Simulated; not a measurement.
# CH₈GeOSi: one molecule under many settings

Aim: run CH₈GeOSi under a spread of inputs, and see what each costs and gives.

The runs use an electronic-structure code, Gaussian basis; the settings change from run to run.

### 1 The molecule

The structure was relaxed beforehand with PBE0-D4 in a triple-zeta def2 set.

SMILES `C[SiH2][GeH2][OH]`, 12 atoms, charge 0, spin multiplicity 1.

Atoms are counted from 1 here; the program's logs count them from 0.

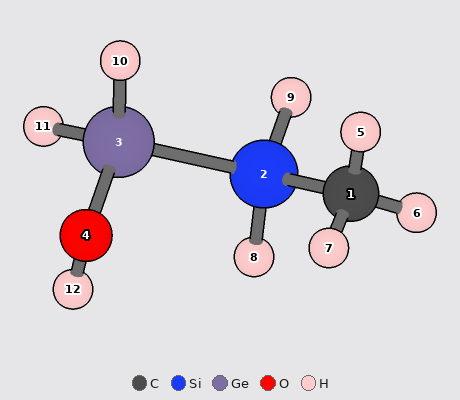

The geometry (carbon dark grey, silicon blue, germanium purple, oxygen red, hydrogen pink); atoms are numbered from 1 in the order of the file.

Geometry (Å):

```mol
CH8GeOSi
  3D, bonds by distance, orders not assigned

 12 11  0  0  0  0  0  0  0  0999 V2000
   -0.9200    1.6511    0.1357 C   0  0
   -0.1925    0.1770    1.0343 Si  0  0
    1.1901   -1.1002   -0.4371 Ge  0  0
    0.2071   -1.6322   -1.8439 O   0  0
   -0.1311    2.3326   -0.1898 H   0  0
   -1.6051    2.2037    0.7824 H   0  0
   -1.4694    1.3228   -0.7492 H   0  0
   -1.2765   -0.7191    1.5301 H   0  0
    0.6105    0.6093    2.2133 H   0  0
    2.3119   -0.2734   -1.0888 H   0  0
    1.8066   -2.3459    0.2420 H   0  0
   -0.4546   -2.2809   -1.5949 H   0  0
  1  2  8  0
  2  3  8  0
  3  4  8  0
  1  5  8  0
  1  6  8  0
  1  7  8  0
  2  8  8  0
  2  9  8  0
  3 10  8  0
  3 11  8  0
  4 12  8  0
M  END
```

### 2 HF/STO-3G

Set apart from the defaults: atoms shaken by 0.08 Å, a grid of angular degree 47, relativity set to none.

File in.yaml:

```yaml
crystal:
  periodic: [false, false, false]
  atoms:
    - {symbol: C, position_ang: [-1.010381, 1.671239, 0.211561]}
    - {symbol: Si, position_ang: [-0.084618, 0.108836, 1.022014]}
    - {symbol: Ge, position_ang: [1.250474, -1.110625, -0.467571]}
    - {symbol: O, position_ang: [0.179106, -1.666080, -1.820580]}
    - {symbol: H, position_ang: [-0.142175, 2.184883, -0.185660]}
    - {symbol: H, position_ang: [-1.620291, 2.093864, 0.673875]}
    - {symbol: H, position_ang: [-1.568008, 1.320951, -0.627478]}
    - {symbol: H, position_ang: [-1.308304, -0.700386, 1.440045]}
    - {symbol: H, position_ang: [0.590030, 0.648079, 2.212692]}
    - {symbol: H, position_ang: [2.345499, -0.314555, -1.056889]}
    - {symbol: H, position_ang: [1.803117, -2.276872, 0.081356]}
    - {symbol: H, position_ang: [-0.499682, -2.235392, -1.472696]}
basis:
  gaussian: {orbitals: STO-3G, final_grid: {core_spheres: 20, valence_spheres: 16, degree: 47}}
hamiltonian: {xc: {name: HF}, pseudopotentials: {relativity: none}}
output: {forces: true}
```

The run is started by

```sh
$ dft run in.yaml --threads 4 --pin off --events-out ev --progress --plain --max-ram 10444MiB
```

The log of the run:

```text
Functional definition: HF
  name "HF"
  cite "Fock, Z. Phys. 61, 126 (1930) doi:10.1007/BF01340294"
  parent pbe
  exchange = exact_x
  correlation = 0
529 factors; integrals over basis functions are off by at most 3.6e-5 eV
mean field evaluation 1: about -66753.6302 eV, gradient 2.3e1 eV
mean field evaluation 2: about -66753.7116 eV, gradient 2.3e1 eV
mean field evaluation 4: about -66755.8073 eV, gradient 1.4e0 eV
mean field evaluation 8: about -66755.8173 eV, gradient 1.2e-5 eV
mean field -66755.81734724 eV, -2453.2310387929 hartree, gradient 5.8e-5 eV, S^2 0.000000; 0 other end points of the search recorded, 0 dependent functions left out
the calculation of the forces begins
reference -66755.81734724 eV, -2453.2310387929 hartree; 34, 34 occupied and 11, 11 virtual orbitals, 529 factors
Total energy: -66755.81734724 eV, -2453.2310387929 hartree
Atom 0 at    -1.010381     1.671239     0.211561 Å, force    13.792604   -11.486870    -9.276192 eV/Å
Atom 1 at    -0.084618     0.108836     1.022014 Å, force    -4.010699     1.547084     1.037235 eV/Å
Atom 2 at     1.250474    -1.110625    -0.467571 Å, force    -0.863358     0.411108    -1.489095 eV/Å
Atom 3 at     0.179106    -1.666080    -1.820580 Å, force     2.701384     2.143355    -0.467454 eV/Å
Atom 4 at    -0.142175     2.184883    -0.185660 Å, force    -1.073040     1.357323     0.269399 eV/Å
Atom 5 at    -1.620291     2.093864     0.673875 Å, force   -10.495877     8.881613    10.064193 eV/Å
Atom 6 at    -1.568008     1.320951    -0.627478 Å, force     0.050724    -0.529398    -0.902652 eV/Å
Atom 7 at    -1.308304    -0.700386     1.440045 Å, force     2.395429     0.763120    -0.322936 eV/Å
Atom 8 at     0.590030     0.648079     2.212692 Å, force    -0.365891    -0.804621    -0.978066 eV/Å
Atom 9 at     2.345499    -0.314555    -1.056889 Å, force    -0.839457    -0.431636     0.246965 eV/Å
Atom 10 at     1.803117    -2.276872     0.081356 Å, force     0.273816    -0.440921     0.577202 eV/Å
Atom 11 at    -0.499682    -2.235392    -1.472696 Å, force    -1.565634    -1.410158     1.241402 eV/Å
Dipole moment:     0.116783    -0.118181     0.293951 e Å
```

It took 1.3 s on 4 threads of Intel Xeon at 2.50GHz, shared host; peak memory 0.53 GiB.

Largest force 20.205 eV/Å, dipole 1.62 D.

### 3 revPBE0/def2-SVP

Options: atoms shaken by 0.08 Å, finite nuclei, the search for lower states set to off.

File in.yaml:

```yaml
crystal:
  periodic: [false, false, false]
  atoms:
    - {symbol: C, position_ang: [-0.762480, 1.726000, 0.080882]}
    - {symbol: Si, position_ang: [-0.182492, 0.145644, 1.130385]}
    - {symbol: Ge, position_ang: [1.186187, -1.062268, -0.232599]}
    - {symbol: O, position_ang: [0.214342, -1.627584, -1.747355]}
    - {symbol: H, position_ang: [-0.185599, 2.451157, -0.250967]}
    - {symbol: H, position_ang: [-1.562422, 2.179533, 0.826197]}
    - {symbol: H, position_ang: [-1.444999, 1.288823, -0.641317]}
    - {symbol: H, position_ang: [-1.216360, -0.781397, 1.466498]}
    - {symbol: H, position_ang: [0.635228, 0.654452, 2.197173]}
    - {symbol: H, position_ang: [2.337793, -0.381292, -1.057912]}
    - {symbol: H, position_ang: [1.763289, -2.389987, 0.267184]}
    - {symbol: H, position_ang: [-0.512823, -2.493438, -1.572578]}
basis:
  gaussian: {orbitals: def2-SVP, nuclear_model: gaussian}
hamiltonian: {xc: {name: revPBE0}}
scf: {lower_state_search: off}
output: {forces: true}
```

Launched as before.

The log of the run:

```text
Functional definition: revPBE0
  name "revPBE0"
  cite "Zhang & Yang, Phys. Rev. Lett. 80, 890 (1998) doi:10.1103/PhysRevLett.80.890"
  cite "Adamo & Barone, J. Chem. Phys. 110, 6158 (1999) doi:10.1063/1.478522"
  cite "Perdew, Burke & Ernzerhof, Phys. Rev. Lett. 77, 3865 (1996) doi:10.1103/PhysRevLett.77.3865"
  parameter a = 0.25
  parameter kappa = 1.245
  parameter beta = 0.06672455060314922
  exchange = (1 - a)*pbe_x(kappa = kappa, mu = beta*pi^2/3) + a*exact_x
  correlation = pbe_c(beta = beta)
these checks for a lower state are left out or cut short: stability, starts, cluster_reference, orbital_swaps, neighbouring_geometries, increment
1167 factors; integrals over basis functions are off by at most 1.4e-3 eV
mean field evaluation 1: about -67582.3814 eV, gradient 6.1e1 eV
mean field evaluation 2: about -67561.5292 eV, gradient 1.1e2 eV
mean field evaluation 4: about -67590.0921 eV, gradient 6.0e0 eV
mean field evaluation 8: about -67590.2680 eV, gradient 1.7e-1 eV
mean field evaluation 16: about -67590.2681 eV, gradient 4.3e-5 eV
mean field -67590.26807478 eV, -2483.8965374190 hartree, gradient 7.1e-6 eV, S^2 0.000000; 0 other end points of the search recorded, 0 dependent functions left out
the calculation of the forces begins
reference -67590.26811308 eV, -2483.8965388265 hartree; 34, 34 occupied and 84, 84 virtual orbitals, 1167 factors
Total energy: -67590.26811308 eV, -2483.8965388265 hartree
Atom 0 at    -0.762480     1.726000     0.080882 Å, force    -5.711825    -4.635294     4.797884 eV/Å
Atom 1 at    -0.182492     0.145644     1.130385 Å, force     0.522944     2.589640    -1.718782 eV/Å
Atom 2 at     1.186187    -1.062268    -0.232599 Å, force     0.442761    -1.539103    -2.909210 eV/Å
Atom 3 at     0.214342    -1.627584    -1.747355 Å, force    -2.984519    -3.346449     1.446681 eV/Å
Atom 4 at    -0.185599     2.451157    -0.250967 Å, force     3.560579     3.599429    -1.833218 eV/Å
Atom 5 at    -1.562422     2.179533     0.826197 Å, force     1.526122    -0.359686    -1.184701 eV/Å
Atom 6 at    -1.444999     1.288823    -0.641317 Å, force     0.057808     0.041182    -0.957651 eV/Å
Atom 7 at    -1.216360    -0.781397     1.466498 Å, force    -1.183470    -0.490772     0.524729 eV/Å
Atom 8 at     0.635228     0.654452     2.197173 Å, force     0.407807     0.154616     1.246860 eV/Å
Atom 9 at     2.337793    -0.381292    -1.057912 Å, force    -0.304017     0.107106     0.555621 eV/Å
Atom 10 at     1.763289    -2.389987     0.267184 Å, force     0.206182    -0.170410     0.501727 eV/Å
Atom 11 at    -0.512823    -2.493438    -1.572578 Å, force     3.459628     4.049740    -0.469938 eV/Å
Dipole moment:    -0.272421     0.068112     0.465837 e Å
Checks for a lower state left out: stability, starts, cluster_reference, orbital_swaps, neighbouring_geometries, increment
```

Run time: 4.6 s. Hardware: 4 threads of Intel Xeon at 2.50GHz, shared host; peak memory 0.53 GiB.

Largest force 8.782 eV/Å, dipole 2.61 D.

### 4 wB97X/def2-SVP

Set apart from the defaults: coordinates scaled by 0.92, high accuracy.

File in.yaml:

```yaml
crystal:
  periodic: [false, false, false]
  atoms:
    - {symbol: C, position_ang: [-0.846380, 1.519038, 0.124871]}
    - {symbol: Si, position_ang: [-0.177072, 0.162859, 0.951578]}
    - {symbol: Ge, position_ang: [1.094876, -1.012216, -0.402166]}
    - {symbol: O, position_ang: [0.190553, -1.501644, -1.696350]}
    - {symbol: H, position_ang: [-0.120628, 2.145959, -0.174649]}
    - {symbol: H, position_ang: [-1.476654, 2.027445, 0.719763]}
    - {symbol: H, position_ang: [-1.351850, 1.216998, -0.689232]}
    - {symbol: H, position_ang: [-1.174353, -0.661587, 1.407729]}
    - {symbol: H, position_ang: [0.561621, 0.560578, 2.036209]}
    - {symbol: H, position_ang: [2.126907, -0.251512, -1.001674]}
    - {symbol: H, position_ang: [1.662051, -2.158229, 0.222613]}
    - {symbol: H, position_ang: [-0.418230, -2.098473, -1.467319]}
basis:
  gaussian: {orbitals: def2-SVP}
hamiltonian: {xc: {name: wB97X}}
accuracy: high
```

The command is unchanged.

The log of the run:

```text
Functional definition: wB97X
  name "wB97X"
  cite "Chai & Head-Gordon, J. Chem. Phys. 128, 084106 (2008) doi:10.1063/1.2834918"
  cite "Becke, J. Chem. Phys. 107, 8554 (1997) doi:10.1063/1.475007"
  parameter omega = 0.3/bohr
  parameter cx = 0.157706
  parameter cx1 = 0.726479
  parameter cx2 = 1.04760
  parameter cx3 = -5.70635
  parameter cx4 = 13.2794
  parameter css1 = -4.33879
  parameter css2 = 18.2308
  parameter css3 = -31.7430
  parameter css4 = 17.2901
  parameter cos1 = 2.37031
  parameter cos2 = -11.3995
  parameter cos3 = 6.58405
  parameter cos4 = -3.78132
  # The coefficients of nought are those of the uniform gas.
  exchange = spin_sum(e_x_unif_sr(omega)*poly(b97_u_x, 1 - cx, cx1, cx2, cx3, cx4)) + cx*exact_x_sr(omega)
      + exact_x_lr(omega)
  correlation = spin_sum(e_c_pw_same_spin*poly(b97_u_same, 1, css1, css2, css3, css4))
      + integral(e_c_pw_opposite_spin*poly(b97_u_opposite, 1, cos1, cos2, cos3, cos4))
2657 factors; integrals over basis functions are off by at most 6.3e-9 eV
439 factors; integrals over basis functions are off by at most 2.4e-9 eV
mean field evaluation 1: about -67591.0563 eV, gradient 5.6e1 eV
mean field evaluation 2: about -67591.4662 eV, gradient 5.6e1 eV
mean field evaluation 4: about -67596.7612 eV, gradient 1.6e0 eV
mean field evaluation 8: about -67596.9113 eV, gradient 1.1e-1 eV
mean field evaluation 16: about -67596.9114 eV, gradient 6.0e-5 eV
mean field -67596.91135663 eV, -2484.1406735241 hartree, gradient 2.6e-8 eV, S^2 0.000000; 0 other end points of the search recorded, 0 dependent functions left out
reference -67596.91135327 eV, -2484.1406734005 hartree; 34, 34 occupied and 84, 84 virtual orbitals, 2657 factors
Total energy: -67596.91135327 eV, -2484.1406734005 hartree
```

Wall time 26 s (4 threads of Intel Xeon at 2.50GHz, shared host); peak memory 0.87 GiB.

### 5 B3LYP5/aug-cc-pVDZ

Options: charge -1, multiplicity 2, density fitting with def2-universal-jkfit, the search for lower states set to full.

File in.yaml:

```yaml
crystal:
  periodic: [false, false, false]
  atoms:
    - {symbol: C, position_ang: [-0.919979, 1.651128, 0.135729]}
    - {symbol: Si, position_ang: [-0.192470, 0.177020, 1.034324]}
    - {symbol: Ge, position_ang: [1.190082, -1.100234, -0.437137]}
    - {symbol: O, position_ang: [0.207123, -1.632222, -1.843859]}
    - {symbol: H, position_ang: [-0.131118, 2.332564, -0.189835]}
    - {symbol: H, position_ang: [-1.605058, 2.203745, 0.782352]}
    - {symbol: H, position_ang: [-1.469402, 1.322824, -0.749166]}
    - {symbol: H, position_ang: [-1.276470, -0.719117, 1.530140]}
    - {symbol: H, position_ang: [0.610457, 0.609324, 2.213270]}
    - {symbol: H, position_ang: [2.311855, -0.273383, -1.088776]}
    - {symbol: H, position_ang: [1.806577, -2.345901, 0.241970]}
    - {symbol: H, position_ang: [-0.454598, -2.280949, -1.594912]}
basis:
  gaussian: {orbitals: aug-cc-pVDZ, fitting: {mean_field: def2-universal-jkfit}}
total_charge: -1
magnetization: {spin_polarized: true, initial_magnetization: 1}
hamiltonian: {xc: {name: B3LYP5}}
scf: {lower_state_search: full}
```

Same command.

The log of the run:

```text
Functional definition: B3LYP5
  name "B3LYP5"
  cite "Stephens, Devlin, Chabalowski & Frisch, J. Phys. Chem. 98, 11623 (1994) doi:10.1021/j100096a001"
  cite "Becke, Phys. Rev. A 38, 3098 (1988) doi:10.1103/PhysRevA.38.3098"
  cite "Lee, Yang & Parr, Phys. Rev. B 37, 785 (1988) doi:10.1103/PhysRevB.37.785"
  cite "Vosko, Wilk & Nusair, Can. J. Phys. 58, 1200 (1980) doi:10.1139/p80-159"
  parameter a0 = 0.2
  parameter ax = 0.72
  parameter ac = 0.81
  exchange = (1 - a0 - ax)*slater_x + ax*b88_x + a0*exact_x
  correlation = (1 - ac)*vwn5_c + ac*lyp_c
690 factors; integrals over basis functions are off by at most 3.4e-1 eV
mean field evaluation 1: about -67598.1868 eV, gradient 3.8e1 eV
mean field evaluation 2: about -67598.1870 eV, gradient 3.8e1 eV
mean field evaluation 4: about -67604.5317 eV, gradient 1.0e1 eV
mean field evaluation 8: about -67605.0438 eV, gradient 1.2e-1 eV
mean field evaluation 16: about -67605.0459 eV, gradient 2.7e-3 eV
mean field evaluation 32: about -67604.8280 eV, gradient 1.1e0 eV
mean field evaluation 64: about -67604.8520 eV, gradient 3.3e-6 eV
mean field evaluation 96: about -67588.8961 eV, gradient 5.8e1 eV
mean field evaluation 128: about -67604.3971 eV, gradient 9.1e0 eV
mean field evaluation 160: about -67605.0435 eV, gradient 2.7e-1 eV
mean field evaluation 192: about -67605.0457 eV, gradient 3.3e-2 eV
mean field -67605.04588474 eV, -2484.4396119181 hartree, gradient 1.4e-5 eV, S^2 0.750134; 16 other end points of the search recorded, 0 dependent functions left out
reference -67605.04612258 eV, -2484.4396206588 hartree; 35, 34 occupied and 146, 147 virtual orbitals, 690 factors
Total energy: -67605.04612258 eV, -2484.4396206588 hartree
```

It took 96 s on 4 threads of Intel Xeon at 2.50GHz, shared host; peak memory 0.89 GiB.

⟨S²⟩ 0.750.

### 6 B3LYP/cc-pVTZ

This run has D3(BJ) dispersion.

in.yaml: that of step 5 with these lines changed.

```diff
@@ -16,6 +16,4 @@
 basis:
-  gaussian: {orbitals: aug-cc-pVDZ, fitting: {mean_field: def2-universal-jkfit}}
-total_charge: -1
-magnetization: {spin_polarized: true, initial_magnetization: 1}
-hamiltonian: {xc: {name: B3LYP5}}
-scf: {lower_state_search: full}
+  gaussian: {orbitals: cc-pVTZ}
+hamiltonian: {xc: {name: B3LYP}, dispersion: d3bj}
+output: {forces: true}
```

Same command.

The log of the run:

```text
Functional definition: B3LYP
  name "B3LYP"
  cite "Stephens, Devlin, Chabalowski & Frisch, J. Phys. Chem. 98, 11623 (1994) doi:10.1021/j100096a001"
  cite "Becke, Phys. Rev. A 38, 3098 (1988) doi:10.1103/PhysRevA.38.3098"
  cite "Lee, Yang & Parr, Phys. Rev. B 37, 785 (1988) doi:10.1103/PhysRevB.37.785"
  cite "Vosko, Wilk & Nusair, Can. J. Phys. 58, 1200 (1980) doi:10.1139/p80-159"
  parameter a0 = 0.2
  parameter ax = 0.72
  parameter ac = 0.81
  exchange = (1 - a0 - ax)*slater_x + ax*b88_x + a0*exact_x
  correlation = (1 - ac)*vwn_rpa_c + ac*lyp_c
1509 factors; their error is unknown
mean field evaluation 1: about -67604.8160 eV, gradient 7.7e1 eV
mean field evaluation 2: about -67578.1725 eV, gradient 1.3e2 eV
mean field evaluation 4: about -67615.5313 eV, gradient 8.6e0 eV
mean field evaluation 8: about -67615.6918 eV, gradient 3.1e-1 eV
mean field evaluation 16: about -67615.8686 eV, gradient 4.2e-4 eV
mean field -67615.86861884 eV, -2484.8373400605 hartree, gradient 3.9e-5 eV, S^2 0.000000; 0 other end points of the search recorded, 0 dependent functions left out
the calculation of the forces begins
reference -67615.86891823 eV, -2484.8373510630 hartree; 34, 34 occupied and 215, 215 virtual orbitals, 1509 factors
Total energy: -67616.31112488 eV, -2484.8536018575 hartree
Atom 0 at    -0.919979     1.651128     0.135729 Å, force    -0.094567     0.179112    -0.104540 eV/Å
Atom 1 at    -0.192470     0.177020     1.034324 Å, force     0.016659    -0.119963     0.205910 eV/Å
Atom 2 at     1.190082    -1.100234    -0.437137 Å, force     0.197127     0.019230     0.128946 eV/Å
Atom 3 at     0.207123    -1.632222    -1.843859 Å, force    -0.076373    -0.033127    -0.177646 eV/Å
Atom 4 at    -0.131118     2.332564    -0.189835 Å, force    -0.053915    -0.030653     0.011734 eV/Å
Atom 5 at    -1.605058     2.203745     0.782352 Å, force     0.034951    -0.017920    -0.050489 eV/Å
Atom 6 at    -1.469402     1.322824    -0.749166 Å, force     0.032296     0.030076     0.049787 eV/Å
Atom 7 at    -1.276470    -0.719117     1.530140 Å, force     0.026878     0.028124    -0.011779 eV/Å
Atom 8 at     0.610457     0.609324     2.213270 Å, force    -0.025045    -0.006708    -0.027975 eV/Å
Atom 9 at     2.311855    -0.273383    -1.088776 Å, force    -0.005923    -0.005515    -0.006127 eV/Å
Atom 10 at     1.806577    -2.345901     0.241970 Å, force     0.013644     0.001746     0.000563 eV/Å
Atom 11 at    -0.454598    -2.280949    -1.594912 Å, force    -0.065732    -0.044403    -0.018384 eV/Å
Dipole moment:    -0.170119     0.075900     0.236706 e Å
```

Run time: 10 s. Hardware: 4 threads of Intel Xeon at 2.50GHz, shared host; peak memory 0.78 GiB.

Largest force 0.239 eV/Å, dipole 1.45 D.

### 7 PBE-QIDH/cc-pVDZ

Set apart from the defaults: charge +1, multiplicity 2, relativity set to none, high accuracy.

in.yaml: that of step 6 with these lines changed.

```diff
@@ -16,4 +16,7 @@
 basis:
-  gaussian: {orbitals: cc-pVTZ}
-hamiltonian: {xc: {name: B3LYP}, dispersion: d3bj}
+  gaussian: {orbitals: cc-pVDZ}
+total_charge: 1
+magnetization: {spin_polarized: true, initial_magnetization: 1}
+hamiltonian: {xc: {name: PBE-QIDH}, pseudopotentials: {relativity: none}}
+accuracy: high
 output: {forces: true}
```

The command is unchanged.

The log of the run:

```text
Functional definition: PBE-QIDH
  name "PBE-QIDH"
  cite "Brémond, Sancho-García, Pérez-Jiménez & Adamo, J. Chem. Phys. 141, 031101 (2014) doi:10.1063/1.4890314"
  cite "Perdew, Burke & Ernzerhof, Phys. Rev. Lett. 77, 3865 (1996) doi:10.1103/PhysRevLett.77.3865"
  parameter a = 3^(-1/3)
  parameter c = 1/3
  exchange = (1 - a)*pbe_x + a*exact_x
  correlation = (1 - c)*pbe_c + c*(mp2_os + mp2_ss)
2670 factors; integrals over basis functions are off by at most 4.5e-9 eV
mean field evaluation 1: about -67557.8058 eV, gradient 4.5e1 eV
mean field evaluation 2: about -67557.8646 eV, gradient 4.5e1 eV
mean field evaluation 4: about -67566.2178 eV, gradient 9.4e0 eV
mean field evaluation 8: about -67566.6770 eV, gradient 7.1e-1 eV
mean field evaluation 16: about -67566.6985 eV, gradient 6.2e-2 eV
mean field evaluation 32: about -67566.6988 eV, gradient 1.6e-5 eV
mean field -67566.69881545 eV, -2483.0303831143 hartree, gradient 5.5e-8 eV, S^2 0.771196; 3 other end points of the search recorded, 0 dependent functions left out
16 core orbitals not correlated: weight in the atoms' cores, before any rotation towards them, 1.000 or more for the frozen orbitals, at most 0.000 for the correlated occupied ones
reference -67566.69881671 eV, -2483.0303831606 hartree; 18, 17 occupied and 79, 80 virtual orbitals, 2670 factors
second order -17.20593164 eV of doubles, -0.00000000 eV of singles
the calculation of the forces begins
Total energy: -67572.43412725 eV, -2483.2411519357 hartree
Atom 0 at    -0.919979     1.651128     0.135729 Å, force     0.698914    -0.461019    -0.882651 eV/Å
Atom 1 at    -0.192470     0.177020     1.034324 Å, force    -2.310610     1.924832     1.997328 eV/Å
Atom 2 at     1.190082    -1.100234    -0.437137 Å, force     2.017178    -1.559669    -2.259206 eV/Å
Atom 3 at     0.207123    -1.632222    -1.843859 Å, force     0.258844     0.934312     0.918192 eV/Å
Atom 4 at    -0.131118     2.332564    -0.189835 Å, force     0.095704     0.169074    -0.038910 eV/Å
Atom 5 at    -1.605058     2.203745     0.782352 Å, force    -0.111883    -0.128156     0.488960 eV/Å
Atom 6 at    -1.469402     1.322824    -0.749166 Å, force    -0.160161     0.009823    -0.137626 eV/Å
Atom 7 at    -1.276470    -0.719117     1.530140 Å, force     0.298985    -0.439610    -0.344100 eV/Å
Atom 8 at     0.610457     0.609324     2.213270 Å, force     0.559846    -0.364030    -0.307437 eV/Å
Atom 9 at     2.311855    -0.273383    -1.088776 Å, force    -0.432424     0.318083     0.236243 eV/Å
Atom 10 at     1.806577    -2.345901     0.241970 Å, force    -0.551881     0.183921     0.430082 eV/Å
Atom 11 at    -0.454598    -2.280949    -1.594912 Å, force    -0.362511    -0.587560    -0.100875 eV/Å
Dipole moment:    -0.213513     0.016867     0.388910 e Å
```

It took 66 s on 4 threads of Intel Xeon at 2.50GHz, shared host; peak memory 1 GiB.

Largest force 3.610 eV/Å, ⟨S²⟩ 0.771.

(Part 1 of 2 ends here.)
